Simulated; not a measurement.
# C9H17HfN: one molecule under many settings

How do the results and run time of C9H17HfN respond when the settings are drawn wide?

The runs use an electronic-structure code, Gaussian basis; the settings change from run to run.

### Step 1. The relaxed structure

An earlier PBE0-D4 in a triple-zeta def2 set relaxation fixed the geometry. Hf takes a core potential in def2 sets; no spin-orbit term is included.

28 atoms, charge 0, spin multiplicity 1.

Atoms are counted from 1 here; the program's logs count them from 0.

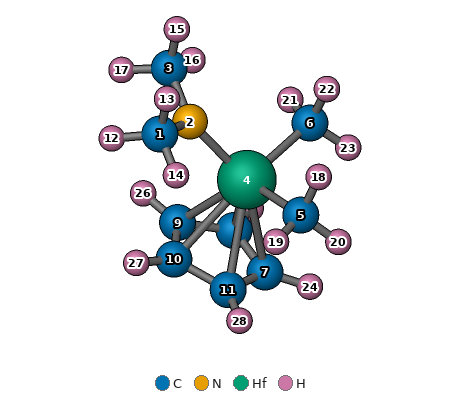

The structure; carbon blue, nitrogen amber, hafnium teal, hydrogen pink; atoms are numbered from 1 in the order of the file.

### Step 2. PBE/def2-mTZVPP

Options: charge +1, multiplicity 2, atoms shaken by 0.03 Å, D4 dispersion.

Contents of in.yaml:

```yaml
crystal:
  periodic: [false, false, false]
  atoms:
    - {symbol: C, position_ang: [-1.334797, -0.424215, -2.426956]}
    - {symbol: N, position_ang: [-0.229498, 0.260131, -1.736666]}
    - {symbol: C, position_ang: [0.799818, 0.813703, -2.602373]}
    - {symbol: Hf, position_ang: [-0.092242, 0.305467, 0.337456]}
    - {symbol: C, position_ang: [-2.194067, 0.613634, 1.037888]}
    - {symbol: C, position_ang: [0.979288, 2.179130, 0.835947]}
    - {symbol: C, position_ang: [0.611854, -0.898572, 2.499689]}
    - {symbol: C, position_ang: [1.776664, -0.727167, 1.765880]}
    - {symbol: C, position_ang: [1.548030, -1.605460, 0.550936]}
    - {symbol: C, position_ang: [0.293541, -2.115866, 0.631575]}
    - {symbol: C, position_ang: [-0.230151, -1.816356, 1.844351]}
    - {symbol: H, position_ang: [-0.929019, -1.263447, -2.990048]}
    - {symbol: H, position_ang: [-1.804683, 0.261689, -3.082723]}
    - {symbol: H, position_ang: [-2.069189, -0.780016, -1.715009]}
    - {symbol: H, position_ang: [0.379805, 1.585266, -3.295815]}
    - {symbol: H, position_ang: [1.590556, 1.256985, -2.017544]}
    - {symbol: H, position_ang: [1.272895, -0.003767, -3.165559]}
    - {symbol: H, position_ang: [-2.609196, 1.517090, 0.457282]}
    - {symbol: H, position_ang: [-2.899376, -0.236162, 0.800004]}
    - {symbol: H, position_ang: [-2.266100, 0.799416, 2.067822]}
    - {symbol: H, position_ang: [2.022976, 2.198093, 0.520066]}
    - {symbol: H, position_ang: [0.453190, 3.016802, 0.310851]}
    - {symbol: H, position_ang: [0.941858, 2.421293, 1.864564]}
    - {symbol: H, position_ang: [0.369722, -0.462462, 3.454405]}
    - {symbol: H, position_ang: [2.620339, -0.107518, 1.966216]}
    - {symbol: H, position_ang: [2.370669, -1.624488, -0.223294]}
    - {symbol: H, position_ang: [-0.066518, -2.845261, -0.108836]}
    - {symbol: H, position_ang: [-1.213758, -2.107057, 2.189098]}
basis:
  gaussian: {orbitals: def2-mTZVPP}
total_charge: 1
magnetization: {spin_polarized: true, initial_magnetization: 1}
hamiltonian: {xc: {name: PBE}, dispersion: d4}
```

Started as:

```sh
dft run in.yaml --threads 11 --pin off --events-out ev --progress --plain --max-ram 110592MiB --backend cuda --devices 0, --max-vram 75GiB
```

The log of the run:

```text
Functional definition: PBE
  name "PBE"
  cite "Perdew, Burke & Ernzerhof, Phys. Rev. Lett. 77, 3865 (1996) doi:10.1103/PhysRevLett.77.3865"
  parent pbe
  parameter kappa = 0.804
  parameter beta = 0.06672455060314922
  exchange = pbe_x(kappa = kappa, mu = beta*pi^2/3)
  correlation = pbe_c(beta = beta)
3124 factors; their error is unknown
mean field evaluation 1: about -12339.8856 eV, gradient 1.0e2 eV
mean field evaluation 2: about -12168.1749 eV, gradient 2.0e2 eV
mean field evaluation 4: about -12381.6918 eV, gradient 3.7e1 eV
mean field evaluation 8: about -12388.7878 eV, gradient 7.0e0 eV
mean field evaluation 16: about -12389.1370 eV, gradient 1.1e-1 eV
mean field evaluation 32: about -12389.0663 eV, gradient 1.9e-5 eV
mean field evaluation 64: about -12389.0086 eV, gradient 4.2e-1 eV
mean field -12389.06626499 eV, -455.2897876277 hartree, gradient 4.6e-6 eV, S^2 0.754475; 10 other end points of the search recorded, 0 dependent functions left out
reference -12389.06632072 eV, -455.2897896758 hartree; 45, 44 occupied and 271, 272 virtual orbitals, 3124 factors
Total energy: -12389.75979593 eV, -455.3152744195 hartree
```

Run time: 5.5 s. Hardware: 1 × H100 with 11 threads of AMD EPYC 7R13, shared host.

⟨S²⟩ 0.754.

### Step 3. wB97X-V/def2-mTZVP

Contents of in.yaml:

```yaml
crystal:
  periodic: [false, false, false]
  atoms:
    - {symbol: C, position_ang: [-1.289349, -0.400183, -2.419920]}
    - {symbol: N, position_ang: [-0.237206, 0.273489, -1.702642]}
    - {symbol: C, position_ang: [0.789967, 0.780988, -2.575723]}
    - {symbol: Hf, position_ang: [-0.106420, 0.263685, 0.329190]}
    - {symbol: C, position_ang: [-2.212494, 0.587583, 1.024257]}
    - {symbol: C, position_ang: [0.949211, 2.172237, 0.841657]}
    - {symbol: C, position_ang: [0.609448, -0.916257, 2.528173]}
    - {symbol: C, position_ang: [1.765371, -0.763856, 1.738246]}
    - {symbol: C, position_ang: [1.603177, -1.545369, 0.572296]}
    - {symbol: C, position_ang: [0.341425, -2.175729, 0.643974]}
    - {symbol: C, position_ang: [-0.273138, -1.782268, 1.853913]}
    - {symbol: H, position_ang: [-0.908089, -1.246692, -3.012155]}
    - {symbol: H, position_ang: [-1.806094, 0.278632, -3.114103]}
    - {symbol: H, position_ang: [-2.045749, -0.789914, -1.730973]}
    - {symbol: H, position_ang: [0.390587, 1.524511, -3.281019]}
    - {symbol: H, position_ang: [1.581775, 1.273581, -2.003037]}
    - {symbol: H, position_ang: [1.255456, -0.018681, -3.172743]}
    - {symbol: H, position_ang: [-2.592699, 1.484705, 0.515678]}
    - {symbol: H, position_ang: [-2.903134, -0.230412, 0.788649]}
    - {symbol: H, position_ang: [-2.287593, 0.766740, 2.102626]}
    - {symbol: H, position_ang: [1.996539, 2.215592, 0.520869]}
    - {symbol: H, position_ang: [0.421333, 2.988823, 0.328888]}
    - {symbol: H, position_ang: [0.935402, 2.397777, 1.913786]}
    - {symbol: H, position_ang: [0.416784, -0.423793, 3.470469]}
    - {symbol: H, position_ang: [2.621176, -0.150980, 1.977873]}
    - {symbol: H, position_ang: [2.314439, -1.641314, -0.235918]}
    - {symbol: H, position_ang: [-0.079627, -2.837307, -0.100014]}
    - {symbol: H, position_ang: [-1.250507, -2.085566, 2.197703]}
basis:
  gaussian: {orbitals: def2-mTZVP}
hamiltonian: {xc: {name: wB97X-V}}
output: {forces: true}
```

Launched as before.

The log of the run, shortened:

```text
Functional definition: wB97X-V
  name "wB97X-V"
  cite "Mardirossian & Head-Gordon, Phys. Chem. Chem. Phys. 16, 9904 (2014) doi:10.1039/C3CP54374A"
  cite "Becke, J. Chem. Phys. 107, 8554 (1997) doi:10.1063/1.475007"
  cite "Vydrov & Van Voorhis, J. Chem. Phys. 133, 244103 (2010) doi:10.1063/1.3521275"
[...]
      + integral(e_c_pw_opposite_spin*poly(b97_u_opposite, cos0, cos1)) + vv10(b, c)
2751 factors; integrals over basis functions are off by at most 1.1e-3 eV
772 factors; integrals over basis functions are off by at most 5.1e-6 eV
[...]
mean field -12407.52022346 eV, -455.9679580931 hartree, gradient 6.6e-5 eV, S^2 0.000000; 0 other end points of the search recorded, 0 dependent functions left out
[...]
reference -12407.52022041 eV, -455.9679579808 hartree; 45, 45 occupied and 232, 232 virtual orbitals, 2751 factors
Total energy: -12407.52022041 eV, -455.9679579808 hartree
[...]
Atom 18 at    -2.903134    -0.230412     0.788649 Å, force    -0.064881    -0.030801     0.000785 eV/Å
Atom 19 at    -2.287593     0.766740     2.102626 Å, force    -0.036284     0.014437     0.052849 eV/Å
Atom 20 at     1.996539     2.215592     0.520869 Å, force     0.062410     0.033902    -0.005514 eV/Å
Atom 21 at     0.421333     2.988823     0.328888 Å, force     0.026587     0.088375     0.009262 eV/Å
Atom 22 at     0.935402     2.397777     1.913786 Å, force     0.012935     0.039449     0.051132 eV/Å
Atom 23 at     0.416784    -0.423793     3.470469 Å, force    -0.009879     0.029034     0.078458 eV/Å
Atom 24 at     2.621176    -0.150980     1.977873 Å, force     0.068329     0.040391     0.022351 eV/Å
Atom 25 at     2.314439    -1.641314    -0.235918 Å, force     0.064659    -0.020705    -0.053836 eV/Å
Atom 26 at    -0.079627    -2.837307    -0.100014 Å, force    -0.026162    -0.068550    -0.048603 eV/Å
Atom 27 at    -1.250507    -2.085566     2.197703 Å, force    -0.070916    -0.028397     0.029764 eV/Å
Dipole moment:     0.119140    -0.250524    -0.205089 e Å
```

Wall time 3.1 s (1 × H100 with 11 threads of AMD EPYC 7R13, shared host).

Largest force 0.351 eV/Å, dipole 1.66 D.

### Step 4. B3LYP/x2c-TZVPPall

Set apart from the defaults: unrestricted orbitals, atoms shaken by 0.03 Å, D3(BJ) dispersion, the search for lower states set to light.

Contents of in.yaml:

```yaml
crystal:
  periodic: [false, false, false]
  atoms:
    - {symbol: C, position_ang: [-1.285978, -0.382133, -2.420593]}
    - {symbol: N, position_ang: [-0.281853, 0.253330, -1.667891]}
    - {symbol: C, position_ang: [0.783832, 0.815721, -2.575726]}
    - {symbol: Hf, position_ang: [-0.088815, 0.210600, 0.402436]}
    - {symbol: C, position_ang: [-2.209809, 0.560954, 0.988008]}
    - {symbol: C, position_ang: [0.928229, 2.194705, 0.839033]}
    - {symbol: C, position_ang: [0.633852, -0.941880, 2.521115]}
    - {symbol: C, position_ang: [1.749332, -0.831861, 1.754258]}
    - {symbol: C, position_ang: [1.623610, -1.556879, 0.502097]}
    - {symbol: C, position_ang: [0.303823, -2.164098, 0.663721]}
    - {symbol: C, position_ang: [-0.261322, -1.776286, 1.915801]}
    - {symbol: H, position_ang: [-0.968193, -1.238156, -3.045108]}
    - {symbol: H, position_ang: [-1.769974, 0.284618, -3.070427]}
    - {symbol: H, position_ang: [-2.003582, -0.803298, -1.684587]}
    - {symbol: H, position_ang: [0.357247, 1.556841, -3.271134]}
    - {symbol: H, position_ang: [1.578210, 1.261769, -1.992911]}
    - {symbol: H, position_ang: [1.243411, -0.011584, -3.126714]}
    - {symbol: H, position_ang: [-2.616446, 1.462055, 0.480528]}
    - {symbol: H, position_ang: [-2.872879, -0.306351, 0.809216]}
    - {symbol: H, position_ang: [-2.298213, 0.816065, 2.064495]}
    - {symbol: H, position_ang: [2.028381, 2.228873, 0.514703]}
    - {symbol: H, position_ang: [0.410270, 2.934942, 0.360464]}
    - {symbol: H, position_ang: [0.918157, 2.302839, 1.909406]}
    - {symbol: H, position_ang: [0.433036, -0.412642, 3.455073]}
    - {symbol: H, position_ang: [2.648297, -0.171911, 1.983970]}
    - {symbol: H, position_ang: [2.300509, -1.610241, -0.255833]}
    - {symbol: H, position_ang: [-0.024678, -2.824956, -0.076122]}
    - {symbol: H, position_ang: [-1.239306, -2.075929, 2.191491]}
basis:
  gaussian: {orbitals: x2c-TZVPPall}
magnetization: {spin_polarized: true, initial_magnetization: 0}
hamiltonian: {xc: {name: B3LYP}, dispersion: d3bj}
scf: {lower_state_search: light}
```

Same command.

The log of the run, shortened:

```text
Functional definition: B3LYP
  name "B3LYP"
  cite "Stephens, Devlin, Chabalowski & Frisch, J. Phys. Chem. 98, 11623 (1994) doi:10.1021/j100096a001"
  cite "Becke, Phys. Rev. A 38, 3098 (1988) doi:10.1103/PhysRevA.38.3098"
  cite "Lee, Yang & Parr, Phys. Rev. B 37, 785 (1988) doi:10.1103/PhysRevB.37.785"
  cite "Vosko, Wilk & Nusair, Can. J. Phys. 58, 1200 (1980) doi:10.1139/p80-159"
[...]
3714 factors; their error is unknown
[...]
mean field -421475.48801992 eV, -15488.9384983856 hartree, gradient 3.9e-5 eV, S^2 0.000000; 0 other end points of the search recorded, 0 dependent functions left out
reference -421475.48845299 eV, -15488.9385143006 hartree; 75, 75 occupied and 570, 570 virtual orbitals, 3714 factors
Total energy: -421476.93457709 eV, -15488.9916583808 hartree
Relativity: scalar
```

Run time: 5.5 s. Hardware: 1 × H100 with 11 threads of AMD EPYC 7R13, shared host.

⟨S²⟩ 0.000.

### Step 5. r2SCANh/def2-SVPD

Options: unrestricted orbitals, finite nuclei, D3(BJ) with three-body dispersion, the search for lower states set to light.

Contents of in.yaml:

```yaml
crystal:
  periodic: [false, false, false]
  atoms:
    - {symbol: C, position_ang: [-1.289349, -0.400183, -2.419920]}
    - {symbol: N, position_ang: [-0.237206, 0.273489, -1.702642]}
    - {symbol: C, position_ang: [0.789967, 0.780988, -2.575723]}
    - {symbol: Hf, position_ang: [-0.106420, 0.263685, 0.329190]}
    - {symbol: C, position_ang: [-2.212494, 0.587583, 1.024257]}
    - {symbol: C, position_ang: [0.949211, 2.172237, 0.841657]}
    - {symbol: C, position_ang: [0.609448, -0.916257, 2.528173]}
    - {symbol: C, position_ang: [1.765371, -0.763856, 1.738246]}
    - {symbol: C, position_ang: [1.603177, -1.545369, 0.572296]}
    - {symbol: C, position_ang: [0.341425, -2.175729, 0.643974]}
    - {symbol: C, position_ang: [-0.273138, -1.782268, 1.853913]}
    - {symbol: H, position_ang: [-0.908089, -1.246692, -3.012155]}
    - {symbol: H, position_ang: [-1.806094, 0.278632, -3.114103]}
    - {symbol: H, position_ang: [-2.045749, -0.789914, -1.730973]}
    - {symbol: H, position_ang: [0.390587, 1.524511, -3.281019]}
    - {symbol: H, position_ang: [1.581775, 1.273581, -2.003037]}
    - {symbol: H, position_ang: [1.255456, -0.018681, -3.172743]}
    - {symbol: H, position_ang: [-2.592699, 1.484705, 0.515678]}
    - {symbol: H, position_ang: [-2.903134, -0.230412, 0.788649]}
    - {symbol: H, position_ang: [-2.287593, 0.766740, 2.102626]}
    - {symbol: H, position_ang: [1.996539, 2.215592, 0.520869]}
    - {symbol: H, position_ang: [0.421333, 2.988823, 0.328888]}
    - {symbol: H, position_ang: [0.935402, 2.397777, 1.913786]}
    - {symbol: H, position_ang: [0.416784, -0.423793, 3.470469]}
    - {symbol: H, position_ang: [2.621176, -0.150980, 1.977873]}
    - {symbol: H, position_ang: [2.314439, -1.641314, -0.235918]}
    - {symbol: H, position_ang: [-0.079627, -2.837307, -0.100014]}
    - {symbol: H, position_ang: [-1.250507, -2.085566, 2.197703]}
basis:
  gaussian: {orbitals: def2-SVPD, nuclear_model: gaussian}
magnetization: {spin_polarized: true, initial_magnetization: 0}
hamiltonian: {xc: {name: r2SCANh}, dispersion: d3bjatm}
scf: {lower_state_search: light}
output: {forces: true}
```

The command is unchanged.

The log of the run, shortened:

```text
Functional definition: r2SCANh
  name "r2SCANh"
  cite "Bursch, Neugebauer, Ehlert & Grimme, J. Chem. Phys. 156, 134105 (2022) doi:10.1063/5.0086040"
  cite "Furness, Kaplan, Ning, Perdew & Sun, J. Phys. Chem. Lett. 11, 8208 (2020) doi:10.1021/acs.jpclett.0c02405"
  cite "Furness, Kaplan, Ning, Perdew & Sun, J. Phys. Chem. Lett. 11, 9248 (2020) doi:10.1021/acs.jpclett.0c03077"
  parent r2scan
[...]
3104 factors; their error is unknown
[...]
mean field -12393.84164586 eV, -455.4652796378 hartree, gradient 4.6e-5 eV, S^2 0.000000; 0 other end points of the search recorded, 0 dependent functions left out
[...]
reference -12393.84167357 eV, -455.4652806562 hartree; 45, 45 occupied and 326, 326 virtual orbitals, 3104 factors
Total energy: -12394.11781019 eV, -455.4754284898 hartree
Atom 0 at    -1.289349    -0.400183    -2.419920 Å, force     0.023958     0.016927     0.076636 eV/Å
[...]
Atom 18 at    -2.903134    -0.230412     0.788649 Å, force    -0.121874    -0.141065    -0.036628 eV/Å
Atom 19 at    -2.287593     0.766740     2.102626 Å, force    -0.010656     0.024704     0.187286 eV/Å
Atom 20 at     1.996539     2.215592     0.520869 Å, force     0.182024     0.009427    -0.052680 eV/Å
Atom 21 at     0.421333     2.988823     0.328888 Å, force    -0.094627     0.129008    -0.093035 eV/Å
Atom 22 at     0.935402     2.397777     1.913786 Å, force     0.000523     0.033587     0.185007 eV/Å
Atom 23 at     0.416784    -0.423793     3.470469 Å, force    -0.047397     0.120661     0.219469 eV/Å
Atom 24 at     2.621176    -0.150980     1.977873 Å, force     0.203407     0.153733     0.057125 eV/Å
Atom 25 at     2.314439    -1.641314    -0.235918 Å, force     0.169549    -0.023698    -0.197101 eV/Å
Atom 26 at    -0.079627    -2.837307    -0.100014 Å, force    -0.100242    -0.159360    -0.181138 eV/Å
Atom 27 at    -1.250507    -2.085566     2.197703 Å, force    -0.238690    -0.066826     0.081385 eV/Å
Dipole moment:     0.093925    -0.202413    -0.220540 e Å
```

It took 3.7 s on 1 × H100 with 11 threads of AMD EPYC 7R13, shared host.

Largest force 0.261 eV/Å, dipole 1.51 D, ⟨S²⟩ 0.000.

### Step 6. B3LYP/def2-TZVPD

Set apart from the defaults: atoms shaken by 0.15 Å, D3(BJ) with three-body dispersion.

Contents of in.yaml:

```yaml
crystal:
  periodic: [false, false, false]
  atoms:
    - {symbol: C, position_ang: [-1.253724, -0.313212, -2.715249]}
    - {symbol: N, position_ang: [-0.111520, 0.179622, -1.668636]}
    - {symbol: C, position_ang: [0.878497, 0.826205, -2.613355]}
    - {symbol: Hf, position_ang: [0.004748, 0.228950, 0.265906]}
    - {symbol: C, position_ang: [-2.210991, 0.610872, 1.258482]}
    - {symbol: C, position_ang: [0.984946, 2.262796, 0.562692]}
    - {symbol: C, position_ang: [0.596226, -0.777056, 2.364322]}
    - {symbol: C, position_ang: [1.849734, -0.530976, 1.830891]}
    - {symbol: C, position_ang: [1.752378, -1.726488, 0.707661]}
    - {symbol: C, position_ang: [0.327919, -2.286395, 0.849011]}
    - {symbol: C, position_ang: [-0.262763, -1.668457, 1.730980]}
    - {symbol: H, position_ang: [-0.960684, -1.243001, -2.980816]}
    - {symbol: H, position_ang: [-1.617959, 0.147280, -3.117422]}
    - {symbol: H, position_ang: [-1.783463, -1.022408, -1.625210]}
    - {symbol: H, position_ang: [0.292127, 1.502420, -3.190038]}
    - {symbol: H, position_ang: [1.775965, 1.369161, -1.892406]}
    - {symbol: H, position_ang: [1.170463, 0.045682, -3.155207]}
    - {symbol: H, position_ang: [-2.653973, 1.540989, 0.255067]}
    - {symbol: H, position_ang: [-3.033260, -0.368378, 0.724990]}
    - {symbol: H, position_ang: [-2.472912, 0.764242, 1.848035]}
    - {symbol: H, position_ang: [1.879927, 2.412078, 0.719212]}
    - {symbol: H, position_ang: [0.281814, 3.020903, 0.500087]}
    - {symbol: H, position_ang: [0.616718, 2.299552, 1.935936]}
    - {symbol: H, position_ang: [0.443393, -0.653613, 3.693718]}
    - {symbol: H, position_ang: [2.472041, -0.291095, 2.127526]}
    - {symbol: H, position_ang: [2.333356, -1.501384, -0.378615]}
    - {symbol: H, position_ang: [-0.185534, -2.884096, -0.007483]}
    - {symbol: H, position_ang: [-1.501634, -2.009517, 2.273070]}
basis:
  gaussian: {orbitals: def2-TZVPD}
hamiltonian: {xc: {name: B3LYP}, dispersion: d3bjatm}
output: {forces: true}
```

Same command.

The log of the run, shortened:

```text
Functional definition: B3LYP
  name "B3LYP"
  cite "Stephens, Devlin, Chabalowski & Frisch, J. Phys. Chem. 98, 11623 (1994) doi:10.1021/j100096a001"
  cite "Becke, Phys. Rev. A 38, 3098 (1988) doi:10.1103/PhysRevA.38.3098"
  cite "Lee, Yang & Parr, Phys. Rev. B 37, 785 (1988) doi:10.1103/PhysRevB.37.785"
  cite "Vosko, Wilk & Nusair, Can. J. Phys. 58, 1200 (1980) doi:10.1139/p80-159"
[...]
3028 factors; their error is unknown
[...]
mean field -12382.50361750 eV, -455.0486147808 hartree, gradient 1.2e-5 eV, S^2 0.000000; 0 other end points of the search recorded, 0 dependent functions left out
[...]
reference -12382.50407666 eV, -455.0486316547 hartree; 45, 45 occupied and 521, 521 virtual orbitals, 3028 factors
Total energy: -12384.01086896 eV, -455.1040052501 hartree
Atom 0 at    -1.253724    -0.313212    -2.715249 Å, force    22.383558   -29.487137    32.665022 eV/Å
[...]
Atom 18 at    -3.033260    -0.368378     0.724990 Å, force     2.443410     2.493416     1.655557 eV/Å
Atom 19 at    -2.472912     0.764242     1.848035 Å, force   -23.321796    14.146964    53.121198 eV/Å
Atom 20 at     1.879927     2.412078     0.719212 Å, force     8.998653     2.212152     0.848791 eV/Å
Atom 21 at     0.281814     3.020903     0.500087 Å, force    -0.768261     2.090193    -1.497072 eV/Å
Atom 22 at     0.616718     2.299552     1.935936 Å, force     0.907255    -0.792895    -2.749701 eV/Å
Atom 23 at     0.443393    -0.653613     3.693718 Å, force     0.010481     0.378498    -4.228794 eV/Å
Atom 24 at     2.472041    -0.291095     2.127526 Å, force    32.637341    13.473591    15.472464 eV/Å
Atom 25 at     2.333356    -1.501384    -0.378615 Å, force    -1.570648    -1.338857     2.911425 eV/Å
Atom 26 at    -0.185534    -2.884096    -0.007483 Å, force     1.310339     0.630246     1.706550 eV/Å
Atom 27 at    -1.501634    -2.009517     2.273070 Å, force     4.031788     1.238822    -1.783941 eV/Å
Dipole moment:     0.140986    -0.287224    -0.485894 e Å
```

It took 3.9 s on 1 × H100 with 11 threads of AMD EPYC 7R13, shared host.

Largest force 64.521 eV/Å, dipole 2.79 D.

(Part 1 of 2 ends here.)
